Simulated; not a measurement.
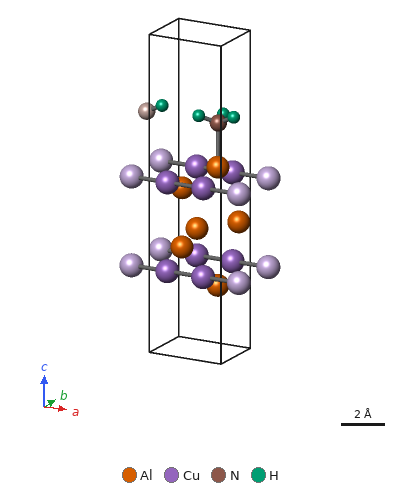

Figure 1. The input geometry (ball-and-stick view of the cell of the calculation, with the vacuum cut short, seen slightly off an axis; neighbours outside the cell are drawn fainter). An atom can appear more than once, as a periodic image.

## Single-point calculation of Al6Cu4H3N

Al6Cu4H3N (slab, 14 atoms in the cell), computed with DFT, PBEsol, plane waves, PAW, no spin polarisation.

The structure derives from an entry of the Crystallography Open Database. Figures and captions count atoms from 1; the log counts them from 0 in places.

The program's output
```
scf.n_extra_bands = 16 over 51 filled bands (N_el = 102.0): the run solves 67 bands
Engine: dft, x86_64-unknown-linux-gnu
Pseudopotentials: kind: paw
Pseudopotential: Al, paw, valence charge 3, recommended cutoff 420 eV (normal), Al.paw
Pseudopotential: Cu, paw, valence charge 19, recommended cutoff 420 eV (normal), Cu.paw
Pseudopotential: N, paw, valence charge 5, recommended cutoff 420 eV (normal), N.paw
Pseudopotential: H, paw, valence charge 1, recommended cutoff 420 eV (normal), H.paw
Functional definition: PBEsol
  exchange = pbesol_x
  correlation = pbesol_c
Crystal: 14 atoms, lattice volume = 514.694 Å³
Basis set: ecut = 420 eV, 9999 PW (Γ), exchange–correlation on 72×72×360 points (8 copies of the dense FFT grid, shifted against one another)
Bands: 67, of which v1, the nominal top of the filled ones, is band 51 counted from 1 (50 counted from 0)
Symmetry: 1 space group operations
Space group: P1 (ITA 1), of the structure as read, at distance tolerance 8.0e-5 Å
k-points: 25 of 49 (time reversal used)
Non-local potential: Al, projectors of the file, l = 0: 2, l = 1: 2, l = 2: 1
Non-local potential: Cu, projectors of the file, l = 0: 3, l = 1: 2, l = 2: 3, l = 3: 1
Non-local potential: N, projectors of the file, l = 0: 2, l = 1: 2, l = 2: 1
Non-local potential: H, projectors of the file, l = 0: 2, l = 1: 1
PAW form: soft (Blöchl's): semilocal exchange-correlation on the pseudo side does not see the compensation charge
PAW frozen core: Al, regenerated for the run's functional, and the local potential with it (the file was generated under x = pbe(κ = 0.804, μ = 0.2195149727645171), c = pbe(β = 0.06672455060314922))
PAW frozen core: Cu, regenerated for the run's functional, and the local potential with it (the file was generated under x = pbe(κ = 0.804, μ = 0.2195149727645171), c = pbe(β = 0.06672455060314922))
PAW frozen core: N, regenerated for the run's functional, and the local potential with it (the file was generated under x = pbe(κ = 0.804, μ = 0.2195149727645171), c = pbe(β = 0.06672455060314922))
PAW one-centre angular grid: Al, 110 points (default); XC on 64 Gauss nodes
PAW one-centre angular grid: Cu, 590 points (default); XC on 64 Gauss nodes
PAW one-centre angular grid: N, 110 points (default); XC on 64 Gauss nodes
PAW one-centre angular grid: H, 110 points (default); XC on 64 Gauss nodes
Initial density: superposition of atomic densities (neutral atoms: chi_scale 0, normalization atom), corrected by the library's trained network
Initial wavefunctions: pseudopotential atomic-orbital guess
Functional: x = pbesol(κ = 0.804, μ = 0.12345679012345678), c = pbesol(β = 0.046)
SCF iter   1: F=—  HF=-29928.416926 eV  |F-HF|=—  |Δ(HF+E_count)|=         —  Δρ=7.09e-3  dr2=5.12e0  ethr=1.77e-3  p=0.310 e·Å  D=1.09e-1 V/Å  ΔV_dip=-2.74 eV  dr2_dipole=2.53e0  V_vac-E_F(+/−)=1.59/4.33 eV  ⟨swp⟩=8.2  Hψ=8334  notcnv=0  defer=14
efield: sawtooth ramp at fractional position 0.9782 (placed from the atoms, in the widest stretch of the axis that holds none; the zero of the levels goes with the place), width 0.0400; the density the first Hamiltonian is built on has a dipole p = 0.310 e·Å; the dipole correction subtracts the counter field D = 1.09e-1 V/Å, which shifts the + side's vacuum level by -2.74 eV against the − side's; the planar-averaged density in the ramp window peaks in size at 1.2e-5 e/Å³
preconditioner: auto → LDOS  [metal: Δε(μ)=0.060 eV  Ē_g=7.537 eV  σ=0.100 eV  W_gap=0.33  n_scr=82 (ndim 8)  ℏωp=13.7 eV  f_vac=0.598  D(μ)=5.36/eV (n_scr^D=10)  β→1.0]
SCF iter   2: F=—  HF=-29928.261582 eV  |F-HF|=—  |Δ(HF+E_count)|=   1.55e-1  Δρ=1.10e-2  dr2=4.26e-1  ethr=1.77e-3  p=0.250 e·Å  D=8.79e-2 V/Å  ΔV_dip=-2.21 eV  dr2_dipole=2.66e-4  V_vac-E_F(+/−)=2.12/4.33 eV  ⟨swp⟩=2.3  Hψ=2656  notcnv=0  defer=221
SCF iter   3: F=—  HF=-29928.187985 eV  |F-HF|=—  |Δ(HF+E_count)|=   7.36e-2  Δρ=3.40e-3  dr2=9.14e-2  ethr=4.18e-4  p=0.253 e·Å  D=8.88e-2 V/Å  ΔV_dip=-2.23 eV  dr2_dipole=1.03e-2  V_vac-E_F(+/−)=2.06/4.29 eV  ⟨swp⟩=2.0  Hψ=2316  notcnv=0  defer=222
SCF iter   4: F=—  HF=-29928.181785 eV  |F-HF|=—  |Δ(HF+E_count)|=   6.20e-3  Δρ=1.00e-3  dr2=2.28e-2  ethr=8.96e-5  p=0.256 e·Å  D=9.00e-2 V/Å  ΔV_dip=-2.27 eV  dr2_dipole=2.71e-3  V_vac-E_F(+/−)=2.02/4.28 eV  ⟨swp⟩=1.7  Hψ=1971  notcnv=0  defer=224
SCF iter   5: F=—  HF=-29928.182263 eV  |F-HF|=—  |Δ(HF+E_count)|=   4.79e-4  Δρ=9.81e-4  dr2=8.10e-3  ethr=2.23e-5  p=0.262 e·Å  D=9.21e-2 V/Å  ΔV_dip=-2.32 eV  dr2_dipole=2.84e-5  V_vac-E_F(+/−)=1.96/4.27 eV  ⟨swp⟩=2.0  Hψ=2151  notcnv=0  defer=224
SCF iter   6: F=—  HF=-29928.182157 eV  |F-HF|=—  |Δ(HF+E_count)|=   1.06e-4  Δρ=6.70e-4  dr2=3.09e-3  ethr=7.94e-6  p=0.267 e·Å  D=9.38e-2 V/Å  ΔV_dip=-2.36 eV  dr2_dipole=7.18e-4  V_vac-E_F(+/−)=1.91/4.27 eV  ⟨swp⟩=2.0  Hψ=2158  notcnv=0  defer=224
SCF iter   7: F=—  HF=-29928.181891 eV  |F-HF|=—  |Δ(HF+E_count)|=   2.66e-4  Δρ=1.63e-4  dr2=6.54e-4  ethr=3.03e-6  p=0.273 e·Å  D=9.60e-2 V/Å  ΔV_dip=-2.41 eV  dr2_dipole=3.00e-4  V_vac-E_F(+/−)=1.86/4.27 eV  ⟨swp⟩=2.1  Hψ=2033  notcnv=0  defer=224
SCF iter   8: F=—  HF=-29928.181880 eV  |F-HF|=—  |Δ(HF+E_count)|=   1.11e-5  Δρ=6.22e-5  dr2=5.88e-5  ethr=6.41e-7  p=0.280 e·Å  D=9.83e-2 V/Å  ΔV_dip=-2.47 eV  dr2_dipole=3.09e-5  V_vac-E_F(+/−)=1.80/4.27 eV  ⟨swp⟩=2.0  Hψ=2080  notcnv=0  defer=224
SCF iter   9: F=—  HF=-29928.181857 eV  |F-HF|=—  |Δ(HF+E_count)|=   2.35e-5  Δρ=4.76e-5  dr2=1.31e-5  ethr=5.77e-8  p=0.283 e·Å  D=9.94e-2 V/Å  ΔV_dip=-2.50 eV  dr2_dipole=3.29e-8  V_vac-E_F(+/−)=1.77/4.27 eV  ⟨swp⟩=2.2  Hψ=2427  notcnv=0  defer=229
SCF iter  10: F=—  HF=-29928.181860 eV  |F-HF|=—  |Δ(HF+E_count)|=   2.82e-6  Δρ=5.78e-5  dr2=1.21e-5  ethr=1.28e-8  p=0.283 e·Å  D=9.95e-2 V/Å  ΔV_dip=-2.50 eV  dr2_dipole=7.65e-9  V_vac-E_F(+/−)=1.77/4.27 eV  ⟨swp⟩=2.0  Hψ=2507  notcnv=0  defer=229
SCF iter  11: F=—  HF=-29928.181859 eV  |F-HF|=—  |Δ(HF+E_count)|=   1.24e-6  Δρ=1.11e-5  dr2=1.08e-6  ethr=1.19e-8  p=0.283 e·Å  D=9.96e-2 V/Å  ΔV_dip=-2.51 eV  dr2_dipole=1.13e-7  V_vac-E_F(+/−)=1.77/4.27 eV  ⟨swp⟩=2.0  Hψ=2083  notcnv=0  defer=229
SCF iter  12: F=—  HF=-29928.181859 eV  |F-HF|=—  |Δ(HF+E_count)|=   6.27e-7  Δρ=1.19e-5  dr2=6.61e-7  ethr=1.05e-9  p=0.284 e·Å  D=9.97e-2 V/Å  ΔV_dip=-2.51 eV  dr2_dipole=9.85e-9  V_vac-E_F(+/−)=1.77/4.27 eV  ⟨swp⟩=2.4  Hψ=2323  notcnv=0  defer=229
SCF iter  13: F=—  HF=-29928.181859 eV  |F-HF|=—  |Δ(HF+E_count)|=   9.99e-8  Δρ=4.84e-6  dr2=1.13e-7  ethr=6.48e-10  p=0.284 e·Å  D=9.97e-2 V/Å  ΔV_dip=-2.51 eV  dr2_dipole=2.50e-9  V_vac-E_F(+/−)=1.76/4.27 eV  ⟨swp⟩=2.0  Hψ=2100  notcnv=0  defer=229
SCF iter  14: F=-29928.181859 eV  HF=-29928.181859 eV  |F-HF|=2.55e-8  |Δ(HF+E_count)|=   7.02e-8  Δρ=2.07e-6  dr2=1.86e-8  ethr=9.80e-11  p=0.284 e·Å  D=9.97e-2 V/Å  ΔV_dip=-2.51 eV  dr2_dipole=1.24e-10  V_vac-E_F(+/−)=1.76/4.27 eV  ⟨swp⟩=17.9  Hψ=8708  notcnv=0
SCF 1 converged in 14 iterations: F = -29928.181859 eV  dr2 = 1.86e-8
  greatest PAW one-centre occupation: 1.000 electrons in one spin orbital (limit 2), on the Cu atom at site 2 (counted from 0), in its partial waves of l = 0
```

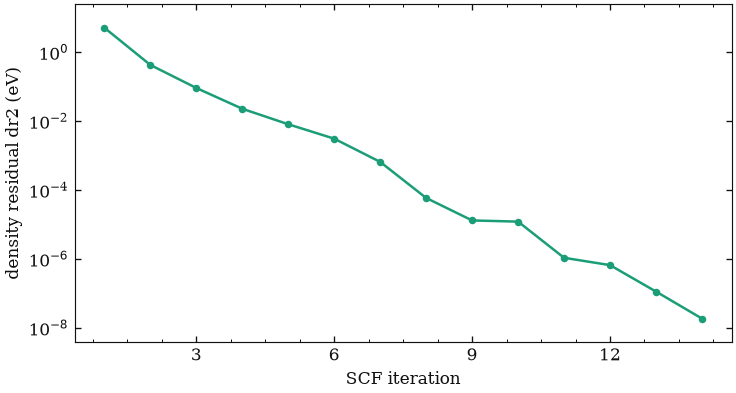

Figure 2. Convergence of the self-consistent field: density residual dr2 against the SCF iteration. The residual falls at every step.

```
SCF converged after 14 iterations
Free energy (F): -29928.181859 eV
Harris-Foulkes:  -29928.181859 eV  (|F-HF|=2.55e-8)
Internal energy: -29928.151251 eV  (E = F + TS)
E sigma→0 (E₀):  -29928.166555 eV
Entropy (-TS):   -0.030609 eV (-2.186 meV/atom)
Fermi energy:    1.272485 eV
Dipole field:    D = 0.099750 V/Å  (p = 0.283728 e·Å, saw-weighted, corrected)
Work function:   Φ+ = 1.7643 eV   Φ− = 4.2737 eV
Levels:          The Fermi level and band energies are counted from a zero that moves with the ramp; work functions are not
--- Per-component energies (eV) ---
  E_band       = -2795.508184
  E_kinetic    = 1507.737952
  E_local      = -111805.398967  (includes V_loc(G=0)·N_el)
  E_nonlocal   = 1664.084294
  E_hartree    = 54196.643591
  E_xc         = -676.491425
  E_vxc        = -744.213038  (∫ρ·V_xc dr)
  E_paw        = -9345.796654  (= ΣΔE_a)
  E_vpaw       = -1818.880803  (= ΣTr[D̂ρ^β])
  E_aug_tail   = -0.002565  (compensation charges beyond the density's cutoff)
  E_efield     = 0.014151  (sawtooth field / dipole correction)
  E_vefield    = 7.906071  (∫n·V_field dr)
  E_ewald      = 34530.090631
  E_core_change = 0.967742  (= ΣΔE_core)
  E_smearing   = -0.030609  (= −TS)
  E_closure    = -0.000000  (closes the sum)
  Σ components = -29928.181859   (vs F -29928.181859, Δ=0.00e0)
--- Forces (eV/Å), atoms counted from 1 ---
  atom   1  Al     0.00206313    -0.00007420     0.63928967
  atom   2  Cu     0.00290493     0.00204039    -0.24464171
  atom   3  Cu    -0.00081134    -0.00331973    -0.24466363
  atom   4  Al    -0.00201171     0.00198221    -0.15111576
  atom   5  Al     0.00002126    -0.00023916     0.00115792
  atom   6  Al     0.00014166     0.00013887     0.00050090
  atom   7  Al    -0.00011566     0.00006236     0.00057956
  atom   8  Cu    -0.00092168    -0.00197413    -0.00066242
  atom   9  Cu     0.00081496     0.00137826    -0.00137557
  atom  10  Al    -0.00086875    -0.00020283     0.00376726
  atom  11  N      0.00628345    -0.00815823    -0.00024194
  atom  12  H     -0.00016083     0.00471428    -0.00376033
  atom  13  H     -0.00680514     0.00255882     0.00097621
  atom  14  H     -0.00053535     0.00109166     0.00021909
  max |Σ_I F_I| component: 2.93e-5 eV/Å
--- Band table (eV; the first three rows and the last of 25) ---
  k-point 0: bands = ["-111.7668", "-111.7564", "-111.7062", "-111.6960", "-69.3607", "-69.3430", "-69.3014", "-69.2886", "-69.2722", "-69.2501", "-69.2212", "-69.2109", "-69.2012", "-69.1677", "-69.1578", "-69.1488", "-18.7827", "-9.0019", "-8.9148", "-8.8740", "-7.4500", "-5.8081", "-4.4653", "-3.6673", "-3.5136", "-3.4986", "-3.3941", "-3.3158", "-3.0051", "-2.7850", "-2.4712", "-2.4546", "-2.4027", "-2.3567", "-2.1626", "-2.1471", "-2.1307", "-2.0432", "-1.7001", "-1.6079", "-1.5273", "-1.4604", "-1.4163", "-0.9593", "-0.8210", "-0.8128", "-0.0914", "-0.0338", "0.0807", "0.1667", "0.6717", "0.7063", "1.0297", "1.2532", "2.5324", "3.0348", "3.0862", "3.4706", "3.4781", "3.5223", "4.0613", "4.2521", "4.7502", "5.0549", "5.1287", "5.3086", "5.3445"]
  k-point 1: bands = ["-111.7668", "-111.7564", "-111.7062", "-111.6960", "-69.3607", "-69.3430", "-69.3014", "-69.2887", "-69.2722", "-69.2501", "-69.2212", "-69.2109", "-69.2012", "-69.1677", "-69.1578", "-69.1488", "-18.7794", "-8.9521", "-8.8863", "-8.8211", "-7.2887", "-5.7699", "-4.3868", "-3.8258", "-3.6435", "-3.4827", "-3.4436", "-3.3174", "-3.0203", "-2.9953", "-2.7428", "-2.5499", "-2.4357", "-2.3410", "-2.2508", "-2.1898", "-2.1201", "-1.9841", "-1.7756", "-1.7164", "-1.6103", "-1.5296", "-1.4577", "-1.4143", "-0.9994", "-0.7401", "-0.6121", "-0.5140", "0.3933", "0.4503", "0.9605", "0.9734", "1.3194", "1.6960", "2.7457", "3.2501", "3.3175", "3.3403", "3.7701", "3.8257", "4.1689", "4.4200", "4.6476", "5.2471", "5.3745", "5.4327", "5.7866"]
  k-point 2: bands = ["-111.7668", "-111.7564", "-111.7062", "-111.6960", "-69.3607", "-69.3430", "-69.3014", "-69.2887", "-69.2722", "-69.2501", "-69.2212", "-69.2109", "-69.2012", "-69.1676", "-69.1578", "-69.1488", "-18.7721", "-9.0134", "-8.9004", "-8.3271", "-6.8344", "-5.6893", "-5.0184", "-4.0792", "-3.7542", "-3.6435", "-3.3674", "-3.2793", "-3.2277", "-3.1339", "-3.0267", "-2.6680", "-2.6520", "-2.4445", "-2.3430", "-2.2874", "-2.1694", "-2.1601", "-2.0918", "-1.8250", "-1.6763", "-1.6134", "-1.5334", "-1.4565", "-1.4132", "-1.3182", "-0.3387", "-0.2584", "-0.1280", "0.4307", "0.7462", "1.7677", "1.8371", "2.3095", "2.9128", "3.4126", "3.5563", "4.0980", "4.1663", "4.5736", "4.7175", "4.8666", "5.1049", "5.2641", "5.4967", "5.8604", "6.0960"]
  k-point 24: bands = ["-111.7632", "-111.7601", "-111.7022", "-111.7000", "-69.3521", "-69.3482", "-69.2802", "-69.2770", "-69.2644", "-69.2418", "-69.2178", "-69.2143", "-69.2128", "-69.1899", "-69.1638", "-69.1616", "-18.7667", "-9.0216", "-8.9442", "-7.8170", "-6.4669", "-5.6898", "-5.3669", "-4.6015", "-4.1649", "-3.7078", "-3.0730", "-2.8702", "-2.7789", "-2.7093", "-2.6530", "-2.5858", "-2.5143", "-2.4731", "-2.4408", "-2.3588", "-2.2996", "-2.2809", "-2.2442", "-2.1478", "-2.1068", "-2.0761", "-2.0482", "-1.9931", "-1.8113", "-1.4213", "-1.2615", "-0.0773", "0.1493", "0.6206", "1.1842", "1.5002", "1.9964", "2.4368", "2.8870", "3.5394", "4.0902", "4.3919", "4.4595", "4.6407", "4.6917", "5.2808", "5.5805", "5.7616", "5.9434", "6.2406", "6.4240"]
```

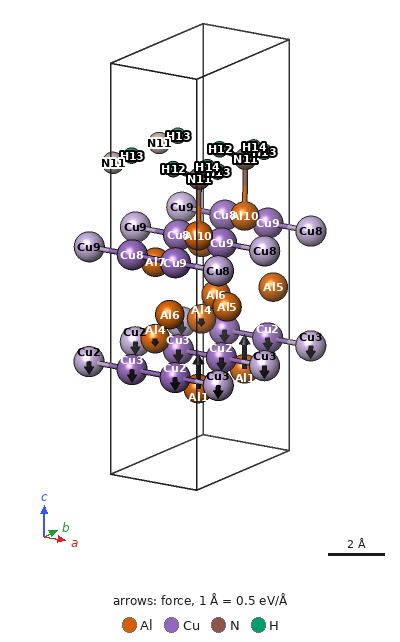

Figure 3. Forces on the atoms as black arrows (ball-and-stick view of the 1 × 2 repeat of the cell, with the vacuum cut short, seen slightly off an axis; neighbours outside the cell are drawn fainter; atoms are numbered from 1 in the order of the input); the smallest are left out. The largest act on Al1 (0.64 eV/Å); Cu2, Cu3 (0.24 eV/Å). The geometry is not a stationary point of this energy.

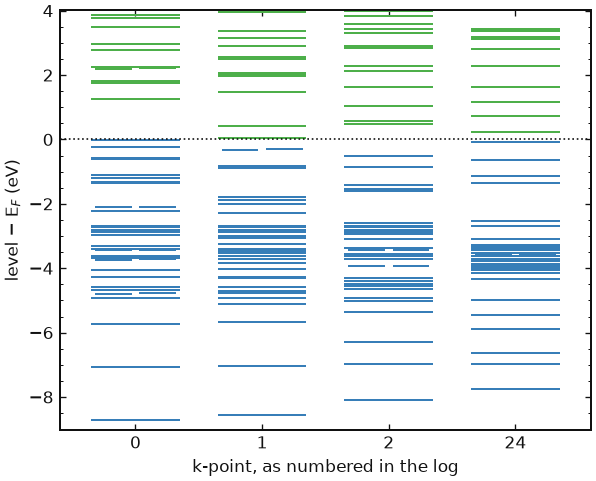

Figure 4. Kohn–Sham levels near the Fermi level (dotted) at the few k-points that the log prints; levels within 0.02 eV of each other stand side by side. The system is metallic on the full mesh.

This output came from the following input.

The input
```yaml
crystal:
  lattice:
    - [4.8278486178, 0.0, 0.0]
    - [-2.4139243089, 4.2377626279, 0.0]
    - [0.0, 0.0, 25.1569833343]
  atoms:
    - { symbol: Al, position: [0.75, 0.5, 0.3378783492] }
    - { symbol: Cu, position: [0.75, 0.0, 0.3684289514] }
    - { symbol: Cu, position: [0.25, 0.0, 0.3684289514] }
    - { symbol: Al, position: [0.25, 0.5, 0.3989795536] }
    - { symbol: Al, position: [0.9109464305, 0.8206221549, 0.4513556566] }
    - { symbol: Al, position: [0.5905493334, 0.1798748192, 0.4512491081] }
    - { symbol: Al, position: [0.2524606113, 0.5005419349, 0.5105015838] }
    - { symbol: Cu, position: [0.2519368453, 0.0001885024, 0.5357167495] }
    - { symbol: Cu, position: [0.7521850722, 0.0010650302, 0.5357068251] }
    - { symbol: Al, position: [0.7518962545, 0.4996956317, 0.560578682] }
    - { symbol: "N", position: [0.7501788423, 0.5174019239, 0.6431498938] }
    - { symbol: H, position: [0.5577877462, 0.3188336132, 0.6584831901] }
    - { symbol: H, position: [0.9569774056, 0.5352221271, 0.6580060534] }
    - { symbol: H, position: [0.7394192537, 0.7155445459, 0.6539457763] }
basis:
  ecutwfc: 420
kpoints:
  mp_grid: { grid: [7, 7, 1] }
hamiltonian:
  xc: pbesol
scf:
  occupations: { method: gaussian, width: 0.1 }
  n_extra_bands: 16
output:
  forces: true
  eigenvalues: true
efield:
  axis: 3
  dipole_correction: true
  ramp_width: 0.04
```

Launch command:
```bash
dft run input.yaml --threads 4 --pin off --max-ram 10240MiB --backend cpu --events-out ev --progress --plain --runs-dir out
```

Results in brief

```csv
quantity,value
outcome,converged
electrons treated,102
free energy,−29928.1819 eV
Fermi energy,1.272 eV
gap on the k-point mesh,none (metallic)
largest force (length of the vector),0.639 eV/Å
hardware,"4 threads of Intel Xeon @ 2.50GHz (Skylake/Cascade Lake), 32 GiB of memory available, shared host"
wall time,30 s (CPU time 1.9 min)
peak memory,1.4 GiB
```

Settings chosen away from the usual ones: scf.n_extra_bands set to 16.
